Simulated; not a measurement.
# Li_i in LiF: formation energy and charge states

A Li interstitial, placed in a void with 8 neighbours (Li_i) in LiF (Fm3̄m), in a supercell of 54 atoms. The total energies were computed with HSE06. Formation energies are given with chemical potentials of the pure elements. For Li this is the Li-rich limit, where the defect costs the least; under F-rich conditions every energy is 6.12 eV higher. Each straight piece belongs to one charge state, whose charge is the slope; dots mark the transition levels.

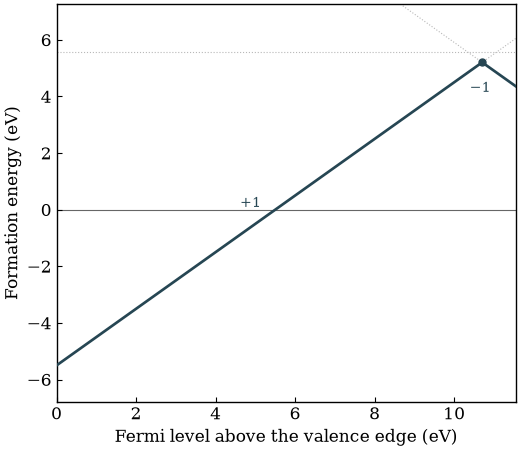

From the valence edge to the conduction edge the lowest charge state goes +1 → −1. The transition level is ε(+1/−1) = 10.70 eV, counted from the valence edge. 0 is never the lowest state: the defect goes from +1 straight to −1, which is called negative-U behaviour. The formation energy is negative below about 5.5 eV; the crystal would take up the defect until the Fermi level leaves that range.

Charge states from +1 to −1 were run. Only this site was run; in some charge states another one may be lower. Charged states carry corrections for the periodic images and the potential's zero, of up to 0.46 eV. The gap is 11.55 eV in HSE06; for gaps this wide it too falls short as a rule.

Wall times in the study that this comes from, which may hold more runs than are used here, all on 4 threads of Arm Neoverse V1, shared host:

| run | level | formula | atoms | charge | k-mesh | cutoff | runs | wall time |
| --- | --- | --- | --- | --- | --- | --- | --- | --- |
| relaxation of atoms, from a saved state | HSE06 | Li28F27 | 55 | -1 | 1×1×1 | 420 eV | 1 | 80 s |
| relaxation of atoms, from a saved state | HSE06, spin-polarised | Li28F27 | 55 | 0 | 1×1×1 | 420 eV | 1 | 64 s |
| relaxation of atoms, from a saved state | HSE06 | Li28F27 | 55 | +1 | 1×1×1 | 420 eV | 1 | 49 s |
| SCF, from a saved state | HSE06 | Li28F27 | 55 | -1 | 1×1×1 | 420 eV | 2 | 26 to 76 s each |
| SCF and fields at the nuclei, from a saved state | HSE06, spin-polarised | Li28F27 | 55 | 0 | 1×1×1 | 420 eV | 1 | 58 s |
| SCF, from a saved state | HSE06 | Li28F27 | 55 | +1 | 1×1×1 | 420 eV | 2 | 22 to 72 s each |
| SCF and bands | HSE06 | LiF | 2 | 0 | 3×3×3 | 420 eV | 2 | 8.9 s to 2.6 min each |
| SCF, from a saved state | HSE06, spin-polarised | Li28F27 | 55 | 0 | 1×1×1 | 420 eV | 1 | 3 min |
| place-levels (post-processing) | HSE06 | Li28F27 | 55 | 0 | – | – | 1 | 0.18 s |

Each time is that of one step. Some steps read the files of earlier runs, which need not all be listed here.
